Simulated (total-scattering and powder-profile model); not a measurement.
# Peak widths in the powder pattern of Fe₂CoSe₄: size and strain

Fe₂CoSe₄, monoclinic, space group Cm (No. 8), a = 12.119 Å, b = 3.546 Å, c = 6.184 Å and β = 119.2° (computed by DFT). The lines were simulated for Co Kα₁ and Kα₂ radiation with everything equal but the crystallites: large ones, ones of 20 nm and 5 nm, and ones with a microstrain of 0.4 %. The left panel shows the shape that the simulation gives one line, without its neighbours; the right one shows the widths of all lines. All widths are those of the Kα₁ line alone; the Kα₂ line beside it widens the peak that is measured.

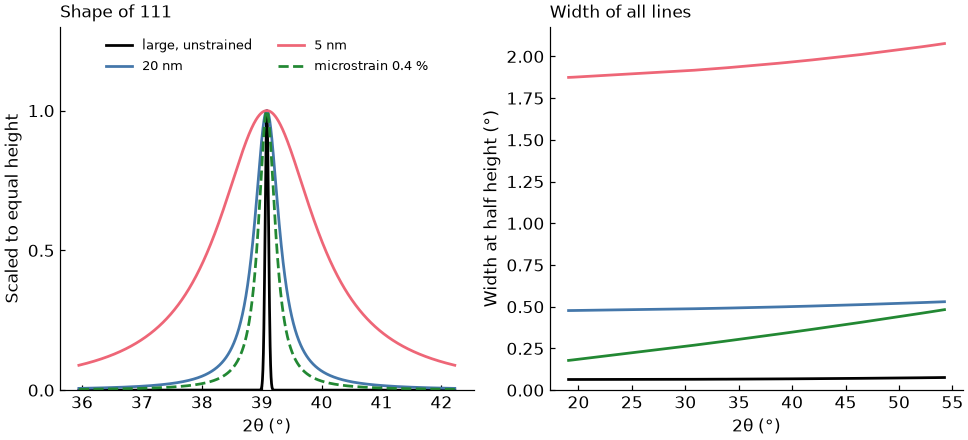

(111) at 39.1° is 0.067° wide for large, unstrained crystallites, which is the instrument's share, and 1.961° for crystallites of 5 nm. Scherrer's formula D = 0.9λ/(β cos θ), with the difference of 1.894° as β, gives 5.2 nm, close to the 5 nm put in. Microstrain, a spread of the lattice constants, broadens lines by 4ε tan θ and so acts most at high angles (0.178° to 0.482° wide over this range at 0.4 %), while the size broadens them by 1/cos θ, nearly evenly at low angles. That difference tells the two apart. The structure is taken as given: this run doesn't tell whether it is the form that the compound takes at room conditions.
